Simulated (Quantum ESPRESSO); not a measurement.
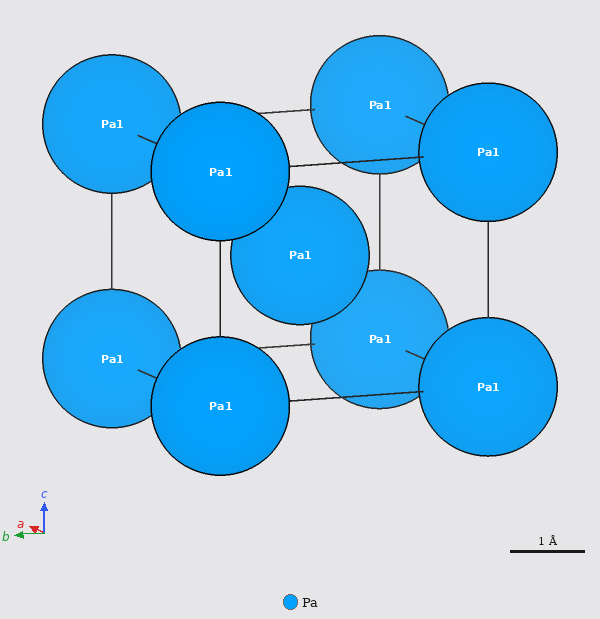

Figure 1. The structure (spheres-only view of the cell 2 times as large as that of the calculation, set on its symmetry axes, seen at an oblique angle; atoms are numbered from 1 in the order of the input).

# Band-structure run, with input and output: Pa

The run: band-structure run of Pa (1 atom in the cell). Method and program: Kohn-Sham DFT of a periodic cell, LDA, spin-orbit coupling, unnamed-code NC FR PBE actinides with PseudoDojo, no spin polarisation (Quantum ESPRESSO 7.5).

The structure derives from an entry of the Crystallography Open Database.

Input:
```
&CONTROL
  calculation = 'scf'
  prefix = 'pwscf'
  outdir = './tmp'
  pseudo_dir = './pseudo'
  tprnfor = .true.
  tstress = .true.
  disk_io = 'low'
/
&SYSTEM
  ibrav = 0
  nat = 1
  ntyp = 1
  ecutwfc = 85
  nbnd = 36
  input_dft = 'pz'
  occupations = 'smearing'
  smearing = 'fd'
  degauss = 0.00367493
  noncolin = .true.
  lspinorb = .true.
/
&ELECTRONS
  conv_thr = 2d-10
  electron_maxstep = 120
  mixing_beta = 0.5
/
ATOMIC_SPECIES
Pa   231.0359 Pa.upf
CELL_PARAMETERS angstrom
  -1.9625000000    1.9625000000    1.6190000000
   1.9625000000   -1.9625000000    1.6190000000
   1.9625000000    1.9625000000   -1.6190000000
ATOMIC_POSITIONS crystal
Pa     0.0000000000    0.0000000000    0.0000000000
K_POINTS automatic
11 11 11 0 0 0
```

File bands.in:
```
&CONTROL
  calculation = 'bands'
  prefix = 'pwscf'
  outdir = './tmp'
  pseudo_dir = './pseudo'
  disk_io = 'low'
  verbosity = 'high'
/
&SYSTEM
  ibrav = 0
  nat = 1
  ntyp = 1
  ecutwfc = 85
  nbnd = 36
  input_dft = 'pz'
  occupations = 'smearing'
  smearing = 'fd'
  degauss = 0.00367493
  noncolin = .true.
  lspinorb = .true.
/
&ELECTRONS
  conv_thr = 1d-08
  electron_maxstep = 120
  mixing_beta = 0.5
  diago_full_acc = .true.
/
ATOMIC_SPECIES
Pa   231.0359 Pa.upf
CELL_PARAMETERS angstrom
  -1.9625000000    1.9625000000    1.6190000000
   1.9625000000   -1.9625000000    1.6190000000
   1.9625000000    1.9625000000   -1.6190000000
ATOMIC_POSITIONS crystal
Pa     0.0000000000    0.0000000000    0.0000000000
K_POINTS crystal
60
 0.0000000000  0.0000000000  0.0000000000 1
 0.0000000000  0.0000000000  0.0833333333 1
 0.0000000000  0.0000000000  0.1666666667 1
 0.0000000000  0.0000000000  0.2500000000 1
 0.0000000000  0.0000000000  0.3333333333 1
 0.0000000000  0.0000000000  0.4166666667 1
 0.0000000000  0.0000000000  0.5000000000 1
-0.0833333333  0.0833333333  0.5000000000 1
-0.1666666667  0.1666666667  0.5000000000 1
-0.2500000000  0.2500000000  0.5000000000 1
-0.3333333333  0.3333333333  0.5000000000 1
-0.4166666667  0.4166666667  0.5000000000 1
-0.5000000000  0.5000000000  0.5000000000 1
-0.4444444444  0.4444444444  0.4444444444 1
-0.3888888889  0.3888888889  0.3888888889 1
-0.3333333333  0.3333333333  0.3333333333 1
-0.2777777778  0.2777777778  0.2777777778 1
-0.2222222222  0.2222222222  0.2222222222 1
-0.1666666667  0.1666666667  0.1666666667 1
-0.1111111111  0.1111111111  0.1111111111 1
-0.0555555556  0.0555555556  0.0555555556 1
 0.0000000000  0.0000000000  0.0000000000 1
 0.0466825681  0.0466825681 -0.0466825681 1
 0.0933651363  0.0933651363 -0.0933651363 1
 0.1400477044  0.1400477044 -0.1400477044 1
 0.1867302726  0.1867302726 -0.1867302726 1
 0.2334128407  0.2334128407 -0.2334128407 1
 0.2800954089  0.2800954089 -0.2800954089 1
 0.3267779770  0.3267779770 -0.3267779770 1
 0.3734605452  0.3734605452 -0.3734605452 1
 0.4201431133  0.4201431133 -0.4201431133 1
 0.3988752241  0.3988752241 -0.3363752241 1
 0.3776073350  0.3776073350 -0.2526073350 1
 0.3563394458  0.3563394458 -0.1688394458 1
 0.3350715567  0.3350715567 -0.0850715567 1
 0.3138036675  0.3138036675 -0.0013036675 1
 0.2925357783  0.2925357783  0.0824642217 1
 0.2712678892  0.2712678892  0.1662321108 1
 0.2500000000  0.2500000000  0.2500000000 1
 0.2000000000  0.3000000000  0.2000000000 1
 0.1500000000  0.3500000000  0.1500000000 1
 0.1000000000  0.4000000000  0.1000000000 1
 0.0500000000  0.4500000000  0.0500000000 1
 0.0000000000  0.5000000000  0.0000000000 1
-0.0600204448  0.5114081267  0.0600204448 1
-0.1200408895  0.5228162533  0.1200408895 1
-0.1800613343  0.5342243800  0.1800613343 1
-0.2400817790  0.5456325067  0.2400817790 1
-0.3001022238  0.5570406333  0.3001022238 1
-0.3601226686  0.5684487600  0.3601226686 1
-0.4201431133  0.5798568867  0.4201431133 1
-0.5000000000  0.5000000000  0.5000000000 1
 0.0000000000  0.0000000000  0.5000000000 1
 0.0357142857  0.0357142857  0.4642857143 1
 0.0714285714  0.0714285714  0.4285714286 1
 0.1071428571  0.1071428571  0.3928571429 1
 0.1428571429  0.1428571429  0.3571428571 1
 0.1785714286  0.1785714286  0.3214285714 1
 0.2142857143  0.2142857143  0.2857142857 1
 0.2500000000  0.2500000000  0.2500000000 1
```

Run on 2 threads of Arm Neoverse V1, 24 GiB of memory available, shared host.

Run as:
```bash
OMP_NUM_THREADS=1 mpirun -n 2 pw.x -nk 2 -in pw.in > pw.out
OMP_NUM_THREADS=1 mpirun -n 2 pw.x -nk 2 -in bands.in > bands.out
```

Log:
```
This program is part of the open-source Quantum ESPRESSO suite
     for quantum simulation of materials; please cite
         "P. Giannozzi et al., J. Phys.:Condens. Matter 21 395502 (2009);
         "P. Giannozzi et al., J. Phys.:Condens. Matter 29 465901 (2017);
         "P. Giannozzi et al., J. Chem. Phys. 152 154105 (2020);
          URL
     in publications or presentations arising from this work. More details at

     IMPORTANT: XC functional enforced from input :
     Exchange-correlation= PZ
                           (   1   1   0   0   0   0   0)
     Any further DFT definition will be discarded
     Please, verify this is what you really want

     Message from routine setup:
     using ibrav=0 with symmetry is DISCOURAGED, use correct ibrav instead

     K-points division:     npool     =       2
     Subspace diagonalization in iterative solution of the eigenvalue problem:
     a serial algorithm will be used

     G-vector sticks info
     --------------------
     sticks:   dense  smooth     PW     G-vecs:    dense   smooth      PW
     Sum         859     859    253                17813    17813    2925

     Using Slab Decomposition

     bravais-lattice index     =            0
     lattice parameter (alat)  =       6.0719  a.u.
     unit-cell volume          =     168.3150 (a.u.)^3
     number of atoms/cell      =            1
     number of atomic types    =            1
     number of electrons       =        23.00
     number of Kohn-Sham states=           36
     kinetic-energy cutoff     =      85.0000  Ry
     charge density cutoff     =     340.0000  Ry
     scf convergence threshold =      2.0E-10
     mixing beta               =       0.5000
     number of iterations used =            8  plain     mixing
     Exchange-correlation= PZ
                           (   1   1   0   0   0   0   0)
     Non magnetic calculation with spin-orbit

     celldm(1)=   6.071868  celldm(2)=   0.000000  celldm(3)=   0.000000
     celldm(4)=   0.000000  celldm(5)=   0.000000  celldm(6)=   0.000000

     crystal axes: (cart. coord. in units of alat)
               a(1) = (  -0.610782   0.610782   0.503876 )
               a(2) = (   0.610782  -0.610782   0.503876 )
               a(3) = (   0.610782   0.610782  -0.503876 )

     reciprocal axes: (cart. coord. in units 2 pi/alat)
               b(1) = ( -0.000000  0.818623  0.992308 )
               b(2) = (  0.818623 -0.000000  0.992308 )
               b(3) = (  0.818623  0.818623  0.000000 )

     PseudoPot. # 1 for Pa read from file:
     Pa.upf
     Pseudo is Norm-conserving + core correction, Zval = 23.0
     Generated using ONCVPSP code by D. R. Hamann
     Using radial grid of 1648 points, 14 beta functions with:
                l(1) =   0
                l(2) =   0
                l(3) =   1
                l(4) =   1
                l(5) =   1
                l(6) =   1
                l(7) =   2
                l(8) =   2
                l(9) =   2
               l(10) =   2
               l(11) =   3
               l(12) =   3
               l(13) =   3
               l(14) =   3

     atomic species   valence    mass     pseudopotential
     Pa               23.00   231.03590     Pa( 1.00)

     16 Sym. Ops., with inversion, found

   Cartesian axes

     site n.     atom                  positions (alat units)
         1        Pa     tau(   1) = (   0.0000000   0.0000000   0.0000000  )

     number of k points=   126  Fermi-Dirac smearing, width (Ry)=  0.0037

     Number of k-points >= 100: set verbosity='high' to print them.

     Dense  grid:    17813 G-vectors     FFT dimensions: (  36,  36,  36)

     Initial potential from superposition of free atoms

     starting charge      22.9937, renormalised to      23.0000
     Starting wfcs are   44 randomized atomic wfcs

     Self-consistent Calculation

     iteration #  1     ecut=    85.00 Ry     beta= 0.50
     Davidson diagonalization with overlap
     ethr =  1.00E-02,  avg # of iterations =  2.0

     total energy              =    -386.58213301 Ry
     estimated scf accuracy    <       0.47291116 Ry

     iteration #  2     ecut=    85.00 Ry     beta= 0.50
     Davidson diagonalization with overlap
     ethr =  2.06E-03,  avg # of iterations =  2.6

     total energy              =    -386.69728365 Ry
     estimated scf accuracy    <       0.01406351 Ry

     iteration #  3     ecut=    85.00 Ry     beta= 0.50
     Davidson diagonalization with overlap
     ethr =  6.11E-05,  avg # of iterations =  6.3

     total energy              =    -386.70342308 Ry
     estimated scf accuracy    <       0.00051935 Ry

     iteration #  4     ecut=    85.00 Ry     beta= 0.50
     Davidson diagonalization with overlap
     c_bands:  1 eigenvalues not converged
     c_bands:  2 eigenvalues not converged
     c_bands:  2 eigenvalues not converged
     c_bands:  2 eigenvalues not converged
     ethr =  2.26E-06,  avg # of iterations =  7.7

     total energy              =    -386.70352014 Ry
     estimated scf accuracy    <       0.00002979 Ry

     iteration #  5     ecut=    85.00 Ry     beta= 0.50
     Davidson diagonalization with overlap
     c_bands:  1 eigenvalues not converged
     ethr =  1.30E-07,  avg # of iterations =  2.7

     total energy              =    -386.70352322 Ry
     estimated scf accuracy    <       0.00000140 Ry

     iteration #  6     ecut=    85.00 Ry     beta= 0.50
     Davidson diagonalization with overlap
     ethr =  6.08E-09,  avg # of iterations =  4.1

     total energy              =    -386.70352350 Ry
     estimated scf accuracy    <       0.00000012 Ry

     iteration #  7     ecut=    85.00 Ry     beta= 0.50
     Davidson diagonalization with overlap
     ethr =  5.36E-10,  avg # of iterations =  4.5

     total energy              =    -386.70352355 Ry
     estimated scf accuracy    <       0.00000005 Ry

     iteration #  8     ecut=    85.00 Ry     beta= 0.50
     Davidson diagonalization with overlap
     ethr =  2.00E-10,  avg # of iterations =  3.5

     total energy              =    -386.70352356 Ry
     estimated scf accuracy    <          3.8E-09 Ry

     iteration #  9     ecut=    85.00 Ry     beta= 0.50
     Davidson diagonalization with overlap
     ethr =  1.66E-11,  avg # of iterations =  3.4

     End of self-consistent calculation

     Number of k-points >= 100: set verbosity='high' to print the bands.

     the Fermi energy is    24.1402 ev

!    total energy              =    -386.70352356 Ry
     estimated scf accuracy    <          2.9E-11 Ry
     smearing contrib. (-TS)   =      -0.00134388 Ry
     internal energy E=F+TS    =    -386.70217968 Ry

     The total energy is F=E-TS. E is the sum of the following terms:
     one-electron contribution =    -140.19162548 Ry
     hartree contribution      =      70.75107663 Ry
     xc contribution           =     -40.93167814 Ry
     ewald contribution        =    -276.32995269 Ry

     convergence has been achieved in   9 iterations

     Forces acting on atoms (cartesian axes, Ry/au):

     atom    1 type  1   force =     0.00000000    0.00000000    0.00000000

     Total force =     0.000000     Total SCF correction =     0.000000

     Computing stress (Cartesian axis) and pressure

          total   stress  (Ry/bohr**3)                   (kbar)     P=      -75.02
  -0.00046137   0.00000000   0.00000000          -67.87        0.00        0.00
   0.00000000  -0.00046137   0.00000000            0.00      -67.87        0.00
   0.00000000  -0.00000000  -0.00060725            0.00       -0.00      -89.33

=------------------------------------------------------------------------------=
   JOB DONE.
=------------------------------------------------------------------------------=
```

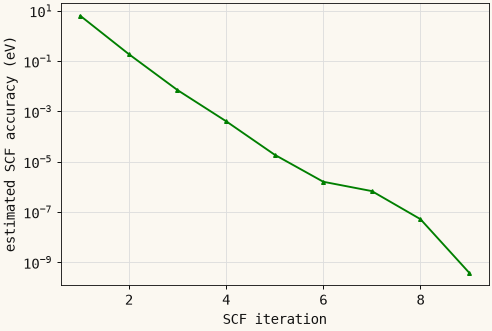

Figure 2. Convergence of the self-consistent field: estimated SCF accuracy against the iteration. The field takes 9 iterations in all.

Key numbers:

| quantity | value |
| --- | --- |
| outcome | converged |
| space group (tolerance 0.01 Å) | I4/mmm (139) |
| electrons treated | 23 |
| free energy | −5261.3695 eV |
| Fermi energy | 24.140 eV |
| gap on the k-point mesh | none (metallic) |
| pressure | −7.50 GPa |
| largest force (length of the vector) | under 0.001 eV/Å |
| wall time | 4.5 min (CPU time 9 min) |
| peak memory | 0.5 GiB |

The record of the run, not the program, notes: potentials made for another functional. Points of doubt noted for this run: potentials made for another functional. The cell is under a tension of 7.5 GPa at this level, so it is not at its equilibrium volume.
